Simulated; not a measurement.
# CH3FN2Si: one molecule under many settings

How do the results and run time of CH3FN2Si respond when the settings are drawn wide?

Program: an electronic-structure code, Gaussian basis. Level of theory: the settings change from run to run. These are calculated values, not measurements.

## (1) The relaxed structure

The structure was relaxed beforehand with PBE0-D4 in a triple-zeta def2 set.

8 atoms, charge 0, spin multiplicity 1.

Atoms are counted from 1 here; the program's logs count them from 0.

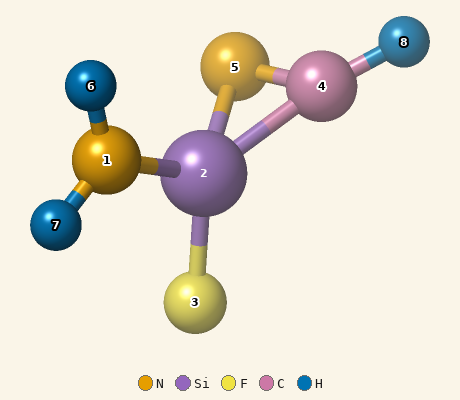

The structure; nitrogen amber, silicon purple, fluorine yellow, carbon pink, hydrogen blue; atoms are numbered from 1 in the order of the file.

Coordinates:

```
N     1.12972    0.71807    0.64727
Si   -0.20251    0.27715   -0.27187
F    -0.79595    1.63099   -0.84376
C    -1.11851   -1.20765   -0.22459
N    -0.28912   -1.16522   -1.23326
H     1.72813    0.05443    1.10522
H     1.42701    1.67269    0.74326
H    -1.78657   -2.03756    0.02194
```

## (2) B2PLYP/aug-cc-pVDZ

Options: atoms shaken by 0.08 Å, high accuracy.

in.yaml reads:

```yaml
crystal:
  periodic: [false, false, false]
  atoms:
    - {symbol: N, position_ang: [1.115195, 0.754471, 0.698931]}
    - {symbol: Si, position_ang: [-0.061897, 0.251172, -0.297686]}
    - {symbol: F, position_ang: [-0.632131, 1.497341, -0.833088]}
    - {symbol: C, position_ang: [-1.098481, -1.250324, -0.224787]}
    - {symbol: N, position_ang: [-0.261305, -1.163787, -1.166371]}
    - {symbol: H, position_ang: [1.778161, 0.097217, 1.115208]}
    - {symbol: H, position_ang: [1.403574, 1.625684, 0.756319]}
    - {symbol: H, position_ang: [-1.770368, -2.099835, 0.053216]}
basis:
  gaussian: {orbitals: aug-cc-pVDZ}
hamiltonian: {xc: {name: B2PLYP}}
accuracy: high
```

On the command line:

```sh
dft run in.yaml --threads 2 --pin off --events-out ev --progress --plain --max-ram 4352MiB
```

The log of the run:

```text
Functional definition: B2PLYP
  name "B2PLYP"
  cite "Grimme, J. Chem. Phys. 124, 034108 (2006) doi:10.1063/1.2148954"
  cite "Becke, Phys. Rev. A 38, 3098 (1988) doi:10.1103/PhysRevA.38.3098"
  cite "Lee, Yang & Parr, Phys. Rev. B 37, 785 (1988) doi:10.1103/PhysRevB.37.785"
  parameter a = 0.53
  parameter c = 0.27
  exchange = (1 - a)*b88_x + a*exact_x
  correlation = (1 - c)*lyp_c + c*(mp2_os + mp2_ss)
2896 factors; integrals over basis functions are off by at most 3.3e-9 eV
mean field evaluation 1: about -14635.6463 eV, gradient 6.7e1 eV
mean field evaluation 2: about -14636.0322 eV, gradient 6.7e1 eV
mean field evaluation 4: about -14644.5437 eV, gradient 8.0e0 eV
mean field evaluation 8: about -14644.7009 eV, gradient 4.6e-1 eV
mean field evaluation 16: about -14644.7015 eV, gradient 3.5e-4 eV
mean field -14644.70148551 eV, -538.1828530574 hartree, gradient 8.9e-8 eV, S^2 0.000000; 0 other end points of the search recorded, 0 dependent functions left out
9 core orbitals not correlated: weight in the atoms' cores, before any rotation towards them, 1.000 or more for the frozen orbitals, at most 0.000 for the correlated occupied ones
reference -14644.70151840 eV, -538.1828542659 hartree; 14, 14 occupied and 123, 123 virtual orbitals, 2896 factors
second order -25.13115717 eV of doubles, -0.00000000 eV of singles
Total energy: -14651.48693083 eV, -538.4322135736 hartree
```

It took 13 s on 2 threads of Arm Neoverse V2, shared host; peak memory 0.67 GiB.

## (3) B2GP-PLYP/cc-pVTZ-DK

Set apart from the defaults: finite nuclei.

in.yaml reads:

```yaml
crystal:
  periodic: [false, false, false]
  atoms:
    - {symbol: N, position_ang: [1.129717, 0.718067, 0.647269]}
    - {symbol: Si, position_ang: [-0.202512, 0.277147, -0.271873]}
    - {symbol: F, position_ang: [-0.795948, 1.630986, -0.843758]}
    - {symbol: C, position_ang: [-1.118513, -1.207651, -0.224594]}
    - {symbol: N, position_ang: [-0.289118, -1.165220, -1.233259]}
    - {symbol: H, position_ang: [1.728134, 0.054434, 1.105215]}
    - {symbol: H, position_ang: [1.427005, 1.672694, 0.743264]}
    - {symbol: H, position_ang: [-1.786567, -2.037556, 0.021936]}
basis:
  gaussian: {orbitals: cc-pVTZ-DK, nuclear_model: gaussian}
hamiltonian: {xc: {name: B2GP-PLYP}}
```

Same command.

The log of the run, cut to the lines that bear on the results:

```text
Functional definition: B2GP-PLYP
  name "B2GP-PLYP"
  cite "Karton, Tarnopolsky, Lamère, Schatz & Martin, J. Phys. Chem. A 112, 12868 (2008) doi:10.1021/jp801805p"
  cite "Becke, Phys. Rev. A 38, 3098 (1988) doi:10.1103/PhysRevA.38.3098"
  cite "Lee, Yang & Parr, Phys. Rev. B 37, 785 (1988) doi:10.1103/PhysRevB.37.785"
[...]
1158 factors; integrals over basis functions are off by at most 9.6e-4 eV
[...]
mean field -14664.58145451 eV, -538.9134284431 hartree, gradient 9.5e-6 eV, S^2 0.000000; 0 other end points of the search recorded, 0 dependent functions left out
9 core orbitals not correlated: weight in the atoms' cores, before any rotation towards them, 1.000 or more for the frozen orbitals, at most 0.000 for the correlated occupied ones
reference -14664.58156639 eV, -538.9134325543 hartree; 14, 14 occupied and 173, 173 virtual orbitals, 1158 factors
second order -28.67317463 eV of doubles, -0.00000000 eV of singles
Total energy: -14674.90390925 eV, -539.2927716579 hartree
Relativity: scalar
```

Wall time 4.9 s (2 threads of Arm Neoverse V2, shared host).

## (4) PBEsol/cc-pVTZ

This run has D4 dispersion, the search for lower states set to off.

in.yaml, as its differences from that of step 3:

```diff
@@ -12,3 +12,5 @@
 basis:
-  gaussian: {orbitals: cc-pVTZ-DK, nuclear_model: gaussian}
-hamiltonian: {xc: {name: B2GP-PLYP}}
+  gaussian: {orbitals: cc-pVTZ}
+hamiltonian: {xc: {name: PBEsol}, dispersion: d4}
+scf: {lower_state_search: off}
+output: {forces: true}
```

Launched as before.

The log of the run, cut to the lines that bear on the results:

```text
Functional definition: PBEsol
  name "PBEsol"
  cite "Perdew et al., Phys. Rev. Lett. 100, 136406 (2008) doi:10.1103/PhysRevLett.100.136406"
  cite "Perdew, Burke & Ernzerhof, Phys. Rev. Lett. 77, 3865 (1996) doi:10.1103/PhysRevLett.77.3865"
  parent pbesol
[...]
1115 factors; their error is unknown
[...]
mean field -14614.54713929 eV, -537.0747012730 hartree, gradient 6.0e-6 eV, S^2 0.000000; 0 other end points of the search recorded, 0 dependent functions left out
[...]
reference -14614.54717603 eV, -537.0747026232 hartree; 23, 23 occupied and 173, 173 virtual orbitals, 1115 factors
Total energy: -14614.60175458 eV, -537.0767083478 hartree
Atom 0 at     1.129717     0.718067     0.647269 Å, force     0.001141    -0.021208    -0.000628 eV/Å
Atom 1 at    -0.202512     0.277147    -0.271873 Å, force     0.114315     0.075510     0.380091 eV/Å
Atom 2 at    -0.795948     1.630986    -0.843758 Å, force    -0.279463     0.629878    -0.298776 eV/Å
Atom 3 at    -1.118513    -1.207651    -0.224594 Å, force    -0.312380    -0.058740     0.319967 eV/Å
Atom 4 at    -0.289118    -1.165220    -1.233259 Å, force     0.326246    -0.440002    -0.738641 eV/Å
Atom 5 at     1.728134     0.054434     1.105215 Å, force     0.271001    -0.309601     0.212137 eV/Å
Atom 6 at     1.427005     1.672694     0.743264 Å, force     0.122848     0.434144     0.031489 eV/Å
Atom 7 at    -1.786567    -2.037556     0.021936 Å, force    -0.243708    -0.309981     0.094361 eV/Å
Dipole moment:     0.261346     0.133232     0.537837 e Å
Checks for a lower state left out: stability, starts, cluster_reference, orbital_swaps, neighbouring_geometries, increment
```

It took 1.6 s on 2 threads of Arm Neoverse V2, shared host.

Largest force 0.920 eV/Å, dipole 2.94 D.

## (5) B3LYP/def2-SVP

This run has atoms shaken by 0.03 Å, D3(BJ) dispersion, the search for lower states set to full.

in.yaml reads:

```yaml
crystal:
  periodic: [false, false, false]
  atoms:
    - {symbol: N, position_ang: [1.077459, 0.718622, 0.617094]}
    - {symbol: Si, position_ang: [-0.199539, 0.291660, -0.276999]}
    - {symbol: F, position_ang: [-0.750048, 1.623893, -0.777900]}
    - {symbol: C, position_ang: [-1.139967, -1.193616, -0.234357]}
    - {symbol: N, position_ang: [-0.274288, -1.124636, -1.278094]}
    - {symbol: H, position_ang: [1.738638, 0.104173, 1.100028]}
    - {symbol: H, position_ang: [1.435469, 1.675906, 0.687827]}
    - {symbol: H, position_ang: [-1.767541, -2.079369, 0.004698]}
basis:
  gaussian: {orbitals: def2-SVP}
hamiltonian: {xc: {name: B3LYP}, dispersion: d3bj}
scf: {lower_state_search: full}
```

The command is unchanged.

The log of the run, cut to the lines that bear on the results:

```text
Functional definition: B3LYP
  name "B3LYP"
  cite "Stephens, Devlin, Chabalowski & Frisch, J. Phys. Chem. 98, 11623 (1994) doi:10.1021/j100096a001"
  cite "Becke, Phys. Rev. A 38, 3098 (1988) doi:10.1103/PhysRevA.38.3098"
  cite "Lee, Yang & Parr, Phys. Rev. B 37, 785 (1988) doi:10.1103/PhysRevB.37.785"
  cite "Vosko, Wilk & Nusair, Can. J. Phys. 58, 1200 (1980) doi:10.1139/p80-159"
[...]
1020 factors; their error is unknown
[...]
mean field -14653.19291615 eV, -538.4949073778 hartree, gradient 2.3e-5 eV, S^2 0.000000; 0 other end points of the search recorded, 0 dependent functions left out
reference -14653.19313176 eV, -538.4949153012 hartree; 23, 23 occupied and 66, 66 virtual orbitals, 1020 factors
Total energy: -14653.47888543 eV, -538.5054165548 hartree
```

Wall time 1.1 s (2 threads of Arm Neoverse V2, shared host).

## (6) PBE0-DH/def2-mTZVP

This run has a grid of angular degree 11, a point charge of 2.00 e beside it.

in.yaml reads:

```yaml
crystal:
  periodic: [false, false, false]
  atoms:
    - {symbol: N, position_ang: [1.129717, 0.718067, 0.647269]}
    - {symbol: Si, position_ang: [-0.202512, 0.277147, -0.271873]}
    - {symbol: F, position_ang: [-0.795948, 1.630986, -0.843758]}
    - {symbol: C, position_ang: [-1.118513, -1.207651, -0.224594]}
    - {symbol: N, position_ang: [-0.289118, -1.165220, -1.233259]}
    - {symbol: H, position_ang: [1.728134, 0.054434, 1.105215]}
    - {symbol: H, position_ang: [1.427005, 1.672694, 0.743264]}
    - {symbol: H, position_ang: [-1.786567, -2.037556, 0.021936]}
basis:
  gaussian: {orbitals: def2-mTZVP, final_grid: {core_spheres: 5, valence_spheres: 4, degree: 11}, point_charges: [{charge: 2.00, position_ang: [5.831, -0.496, -0.032]}]}
hamiltonian: {xc: {name: PBE0-DH}}
output: {forces: true}
```

The command is unchanged.

The log of the run, cut to the lines that bear on the results:

```text
Functional definition: PBE0-DH
  name "PBE0-DH"
  cite "Brémond & Adamo, J. Chem. Phys. 135, 024106 (2011) doi:10.1063/1.3604569"
  cite "Perdew, Burke & Ernzerhof, Phys. Rev. Lett. 77, 3865 (1996) doi:10.1103/PhysRevLett.77.3865"
[...]
919 factors; integrals over basis functions are off by at most 1.1e-3 eV
[...]
mean field -14648.43175671 eV, -538.3199379956 hartree, gradient 7.5e-6 eV, S^2 0.000000; 0 other end points of the search recorded, 0 dependent functions left out
9 core orbitals not correlated: weight in the atoms' cores, before any rotation towards them, 1.000 or more for the frozen orbitals, at most 0.000 for the correlated occupied ones
reference -14648.43177040 eV, -538.3199384984 hartree; 14, 14 occupied and 84, 84 virtual orbitals, 919 factors
second order -25.19224596 eV of doubles, -0.00000000 eV of singles
[...]
Total energy: -14651.58080114 eV, -538.4356632437 hartree
Atom 0 at     1.129717     0.718067     0.647269 Å, force     1.216272     0.091315    -0.062263 eV/Å
Atom 1 at    -0.202512     0.277147    -0.271873 Å, force    -1.381440    -0.087063    -0.551090 eV/Å
Atom 2 at    -0.795948     1.630986    -0.843758 Å, force     0.342629    -0.134269     0.190661 eV/Å
Atom 3 at    -1.118513    -1.207651    -0.224594 Å, force     0.065031    -0.201983     0.107669 eV/Å
Atom 4 at    -0.289118    -1.165220    -1.233259 Å, force     0.360230     0.028281     0.061052 eV/Å
Atom 5 at     1.728134     0.054434     1.105215 Å, force    -0.427761     0.059210     0.257048 eV/Å
Atom 6 at     1.427005     1.672694     0.743264 Å, force    -0.226670     0.039797     0.150694 eV/Å
Atom 7 at    -1.786567    -2.037556     0.021936 Å, force     0.063646     0.232796    -0.034311 eV/Å
Dipole moment:    -0.062631     0.094643     0.577503 e Å
```

It took 2.4 s on 2 threads of Arm Neoverse V2, shared host.

Largest force 1.490 eV/Å, dipole 2.83 D.

[end of part 1 of 2]
